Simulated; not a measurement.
**C₃H₈OSn: a spread of methods and bases**

How do the results and run time of C₃H₈OSn respond when the settings are drawn wide?

The runs use an electronic-structure code, Gaussian basis; the settings change from run to run.

### 1 The molecule

An earlier PBE0-D4 in a triple-zeta def2 set relaxation fixed the geometry. Sn takes a core potential in def2 sets; no spin-orbit term is included.

SMILES `C[CH](C)[Sn][OH]`, 13 atoms, charge 0, spin multiplicity 1.

Atoms are counted from 1 here; the program's logs count them from 0.

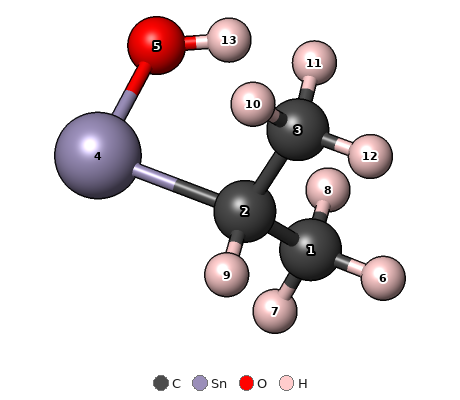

The geometry (carbon dark grey, tin purple, oxygen red, hydrogen pink); atoms are numbered from 1 in the order of the file.

Coordinates:

```xyz
13
charge 0, multiplicity 1
C    -0.27313    0.07402   -1.36602
C     0.70127    0.19887   -0.20365
C     0.11926    1.02557    0.93360
Sn    1.31096   -1.81248    0.51919
O    -0.50952   -2.37240    1.07922
H    -0.57743    1.05936   -1.74220
H     0.15141   -0.47425   -2.21328
H    -1.19155   -0.44697   -1.07346
H     1.61871    0.68187   -0.56020
H     0.82904    1.16907    1.75466
H    -0.77571    0.55916    1.36027
H    -0.18093    2.02437    0.59104
H    -1.20189   -1.72090    0.93572
```

### 2 HSE06/ANO-RCC-VTZP

Options: multiplicity 3, D3(BJ) dispersion.

Contents of in.yaml:

```yaml
crystal:
  periodic: [false, false, false]
  atoms:
    - {symbol: C, position_ang: [-0.273133, 0.074021, -1.366020]}
    - {symbol: C, position_ang: [0.701275, 0.198871, -0.203646]}
    - {symbol: C, position_ang: [0.119261, 1.025573, 0.933600]}
    - {symbol: Sn, position_ang: [1.310964, -1.812482, 0.519195]}
    - {symbol: O, position_ang: [-0.509522, -2.372397, 1.079222]}
    - {symbol: H, position_ang: [-0.577426, 1.059356, -1.742200]}
    - {symbol: H, position_ang: [0.151405, -0.474254, -2.213279]}
    - {symbol: H, position_ang: [-1.191550, -0.446966, -1.073465]}
    - {symbol: H, position_ang: [1.618712, 0.681873, -0.560198]}
    - {symbol: H, position_ang: [0.829041, 1.169073, 1.754663]}
    - {symbol: H, position_ang: [-0.775713, 0.559158, 1.360274]}
    - {symbol: H, position_ang: [-0.180927, 2.024374, 0.591036]}
    - {symbol: H, position_ang: [-1.201890, -1.720901, 0.935719]}
basis:
  gaussian: {orbitals: ANO-RCC-VTZP}
magnetization: {spin_polarized: true, initial_magnetization: 2}
hamiltonian: {xc: {name: HSE06}, dispersion: d3bj}
```

Started as:

```sh
> dft run in.yaml --threads 4 --pin off --events-out ev --progress --plain --max-ram 11315MiB
```

Log:

```text
Functional definition: HSE06
  name "HSE06"
  cite "Heyd, Scuseria & Ernzerhof, J. Chem. Phys. 118, 8207 (2003) doi:10.1063/1.1564060"
  cite "Krukau, Vydrov, Izmaylov & Scuseria, J. Chem. Phys. 125, 224106 (2006) doi:10.1063/1.2404663"
  cite "Heyd & Scuseria, J. Chem. Phys. 120, 7274 (2004) doi:10.1063/1.1668634"
  cite "Ernzerhof & Perdew, J. Chem. Phys. 109, 3313 (1998) doi:10.1063/1.476928"
  cite "Perdew, Burke & Ernzerhof, Phys. Rev. Lett. 77, 3865 (1996) doi:10.1103/PhysRevLett.77.3865"
  parent pbe
  parameter a = 0.25
  parameter omega = 0.11/bohr
  # The whole range is PBE's own exchange, as in plane waves. The composition of these papers is wPBEh.
  exchange = pbe_x - a*pbe_x_sr(omega) + a*exact_x_sr(omega)
  correlation = pbe_c
2149 factors; their error is unknown
150 factors; integrals over basis functions are off by at most 1.6e-6 eV
mean field evaluation 1: about -173330.2805 eV, gradient 6.4e1 eV
mean field evaluation 2: about -173247.5762 eV, gradient 1.4e2 eV
mean field evaluation 4: about -173347.2420 eV, gradient 1.5e1 eV
mean field evaluation 8: about -173348.1955 eV, gradient 2.1e-1 eV
mean field evaluation 16: about -173348.3451 eV, gradient 3.1e-3 eV
mean field -173348.34506673 eV, -6370.4341814739 hartree, gradient 3.4e-5 eV, S^2 2.007478; 0 other end points of the search recorded, 0 dependent functions left out
reference -173348.34515174 eV, -6370.4341845980 hartree; 43, 41 occupied and 257, 259 virtual orbitals, 2149 factors
Total energy: -173348.56983816 eV, -6370.4424416714 hartree
Relativity: scalar
```

Run time: 29 s. Hardware: 4 threads of Arm Neoverse V1, shared host; peak memory 2 GiB.

⟨S²⟩ 2.007.

### 3 BHLYP/def2-TZVPP

Changes to in.yaml since step 2:

```diff
@@ -17,4 +17,4 @@
 basis:
-  gaussian: {orbitals: ANO-RCC-VTZP}
-magnetization: {spin_polarized: true, initial_magnetization: 2}
-hamiltonian: {xc: {name: HSE06}, dispersion: d3bj}
+  gaussian: {orbitals: def2-TZVPP}
+hamiltonian: {xc: {name: BHLYP}}
+output: {forces: true}
```

The command is unchanged.

Log (excerpt; [...] marks lines left out):

```text
Functional definition: BHLYP
  name "BHLYP"
  cite "Becke, J. Chem. Phys. 98, 1372 (1993) doi:10.1063/1.464304"
  cite "Becke, Phys. Rev. A 38, 3098 (1988) doi:10.1103/PhysRevA.38.3098"
  cite "Lee, Yang & Parr, Phys. Rev. B 37, 785 (1988) doi:10.1103/PhysRevB.37.785"
[...]
1796 factors; their error is unknown
[...]
mean field -11117.62991866 eV, -408.5653637104 hartree, gradient 6.7e-6 eV, S^2 0.000000; 0 other end points of the search recorded, 0 dependent functions left out
[...]
reference -11117.63011833 eV, -408.5653710483 hartree; 28, 28 occupied and 258, 258 virtual orbitals, 1796 factors
Total energy: -11117.63011833 eV, -408.5653710483 hartree
Atom 0 at    -0.273133     0.074021    -1.366020 Å, force    -0.214185     0.031186    -0.231085 eV/Å
Atom 1 at     0.701275     0.198871    -0.203646 Å, force     0.229409     0.049664    -0.061473 eV/Å
[...]
Atom 3 at     1.310964    -1.812482     0.519195 Å, force    -0.121925    -0.066234     0.050630 eV/Å
Atom 4 at    -0.509522    -2.372397     1.079222 Å, force    -0.263575     0.526327    -0.170276 eV/Å
Atom 5 at    -0.577426     1.059356    -1.742200 Å, force     0.087832    -0.279577     0.096030 eV/Å
Atom 6 at     0.151405    -0.474254    -2.213279 Å, force    -0.112781     0.155344     0.232577 eV/Å
Atom 7 at    -1.191550    -0.446966    -1.073465 Å, force     0.264249     0.150067    -0.088262 eV/Å
Atom 8 at     1.618712     0.681873    -0.560198 Å, force    -0.278855    -0.120767     0.097963 eV/Å
Atom 9 at     0.829041     1.169073     1.754663 Å, force    -0.191585    -0.036225    -0.229766 eV/Å
Atom 10 at    -0.775713     0.559158     1.360274 Å, force     0.259769     0.137657    -0.120878 eV/Å
Atom 11 at    -0.180927     2.024374     0.591036 Å, force     0.090997    -0.276493     0.103438 eV/Å
Atom 12 at    -1.201890    -1.720901     0.935719 Å, force     0.393912    -0.478494     0.125983 eV/Å
Dipole moment:     0.190463     0.371794    -0.187219 e Å
```

Wall time 7 s (4 threads of Arm Neoverse V1, shared host); peak memory 1 GiB.

Largest force 0.632 eV/Å, dipole 2.20 D.

### 4 revPBE/def2-SVPD

This run has atoms shaken by 0.15 Å, D3(BJ) dispersion, the search for lower states set to full.

Contents of in.yaml:

```yaml
crystal:
  periodic: [false, false, false]
  atoms:
    - {symbol: C, position_ang: [-0.429199, 0.160360, -1.304043]}
    - {symbol: C, position_ang: [0.525116, 0.057750, -0.210103]}
    - {symbol: C, position_ang: [0.009646, 1.175300, 0.977817]}
    - {symbol: Sn, position_ang: [1.464396, -1.802043, 0.701408]}
    - {symbol: O, position_ang: [-0.525712, -2.480106, 1.225000]}
    - {symbol: H, position_ang: [-0.617080, 0.903799, -1.804795]}
    - {symbol: H, position_ang: [0.287520, -0.183758, -2.383301]}
    - {symbol: H, position_ang: [-1.282964, -0.079828, -1.014960]}
    - {symbol: H, position_ang: [1.467072, 0.572855, -0.581929]}
    - {symbol: H, position_ang: [0.444756, 1.036145, 1.970781]}
    - {symbol: H, position_ang: [-0.711661, 0.726931, 1.297103]}
    - {symbol: H, position_ang: [-0.388521, 2.040248, 0.537893]}
    - {symbol: H, position_ang: [-1.016216, -1.744975, 1.176823]}
basis:
  gaussian: {orbitals: def2-SVPD}
hamiltonian: {xc: {name: revPBE}, dispersion: d3bj}
scf: {lower_state_search: full}
output: {forces: true}
```

The command is unchanged.

Log (excerpt; [...] marks lines left out):

```text
Functional definition: revPBE
  name "revPBE"
  cite "Zhang & Yang, Phys. Rev. Lett. 80, 890 (1998) doi:10.1103/PhysRevLett.80.890"
  cite "Perdew, Burke & Ernzerhof, Phys. Rev. Lett. 77, 3865 (1996) doi:10.1103/PhysRevLett.77.3865"
[...]
1557 factors; their error is unknown
[...]
mean field -11110.96259206 eV, -408.3203439772 hartree, gradient 5.1e-5 eV, S^2 0.000000; 1 other end points of the search recorded, 0 dependent functions left out
[...]
reference -11110.96265308 eV, -408.3203462197 hartree; 28, 28 occupied and 151, 151 virtual orbitals, 1557 factors
Total energy: -11111.72023569 eV, -408.3481868670 hartree
Atom 0 at    -0.429199     0.160360    -1.304043 Å, force    10.679622    -6.800948    -1.385585 eV/Å
Atom 1 at     0.525116     0.057750    -0.210103 Å, force     2.550453     3.906015     2.445073 eV/Å
[...]
Atom 3 at     1.464396    -1.802043     0.701408 Å, force    -1.772584    -0.114059    -0.044006 eV/Å
Atom 4 at    -0.525712    -2.480106     1.225000 Å, force     4.572735    -4.748644     0.399718 eV/Å
Atom 5 at    -0.617080     0.903799    -1.804795 Å, force    -1.368875    10.387469    -4.446953 eV/Å
Atom 6 at     0.287520    -0.183758    -2.383301 Å, force    -2.476721    -0.924146     2.300851 eV/Å
Atom 7 at    -1.282964    -0.079828    -1.014960 Å, force    -8.559718    -4.251068     1.895147 eV/Å
Atom 8 at     1.467072     0.572855    -0.581929 Å, force    -0.171391    -0.382056     0.194671 eV/Å
Atom 9 at     0.444756     1.036145     1.970781 Å, force     1.712939     1.396197     0.183464 eV/Å
Atom 10 at    -0.711661     0.726931     1.297103 Å, force   -10.304978    -5.697271     3.257027 eV/Å
Atom 11 at    -0.388521     2.040248     0.537893 Å, force     0.242519     2.223087    -0.433129 eV/Å
Atom 12 at    -1.016216    -1.744975     1.176823 Å, force    -3.526448     4.903130    -0.514748 eV/Å
Dipole moment:     0.336666     0.381908    -0.113100 e Å
```

Wall time 3.7 s (4 threads of Arm Neoverse V1, shared host); peak memory 0.3 GiB.

Largest force 12.737 eV/Å, dipole 2.50 D.

### 5 wB97X-V/x2c-TZVPPall

Set apart from the defaults: charge -1, multiplicity 2, the search for lower states set to full.

Contents of in.yaml:

```yaml
crystal:
  periodic: [false, false, false]
  atoms:
    - {symbol: C, position_ang: [-0.273133, 0.074021, -1.366020]}
    - {symbol: C, position_ang: [0.701275, 0.198871, -0.203646]}
    - {symbol: C, position_ang: [0.119261, 1.025573, 0.933600]}
    - {symbol: Sn, position_ang: [1.310964, -1.812482, 0.519195]}
    - {symbol: O, position_ang: [-0.509522, -2.372397, 1.079222]}
    - {symbol: H, position_ang: [-0.577426, 1.059356, -1.742200]}
    - {symbol: H, position_ang: [0.151405, -0.474254, -2.213279]}
    - {symbol: H, position_ang: [-1.191550, -0.446966, -1.073465]}
    - {symbol: H, position_ang: [1.618712, 0.681873, -0.560198]}
    - {symbol: H, position_ang: [0.829041, 1.169073, 1.754663]}
    - {symbol: H, position_ang: [-0.775713, 0.559158, 1.360274]}
    - {symbol: H, position_ang: [-0.180927, 2.024374, 0.591036]}
    - {symbol: H, position_ang: [-1.201890, -1.720901, 0.935719]}
basis:
  gaussian: {orbitals: x2c-TZVPPall}
total_charge: -1
magnetization: {spin_polarized: true, initial_magnetization: 1}
hamiltonian: {xc: {name: wB97X-V}}
scf: {lower_state_search: full}
```

Launched as before.

Log (excerpt; [...] marks lines left out):

```text
Functional definition: wB97X-V
  name "wB97X-V"
  cite "Mardirossian & Head-Gordon, Phys. Chem. Chem. Phys. 16, 9904 (2014) doi:10.1039/C3CP54374A"
  cite "Becke, J. Chem. Phys. 107, 8554 (1997) doi:10.1063/1.475007"
  cite "Vydrov & Van Voorhis, J. Chem. Phys. 133, 244103 (2010) doi:10.1063/1.3521275"
[...]
      + integral(e_c_pw_opposite_spin*poly(b97_u_opposite, cos0, cos1)) + vv10(b, c)
1799 factors; their error is unknown
395 factors; integrals over basis functions are off by at most 7.5e-6 eV
[...]
mean field -173360.03593042 eV, -6370.8638127901 hartree, gradient 2.7e-5 eV, S^2 0.755498; 3 other end points of the search recorded, 0 dependent functions left out
reference -173360.03592902 eV, -6370.8638127385 hartree; 43, 42 occupied and 253, 254 virtual orbitals, 1799 factors
Total energy: -173360.03592902 eV, -6370.8638127385 hartree
Relativity: scalar
```

Run time: 63 s. Hardware: 4 threads of Arm Neoverse V1, shared host; peak memory 1.8 GiB.

⟨S²⟩ 0.755.

(Continued in part 2 of 2.)
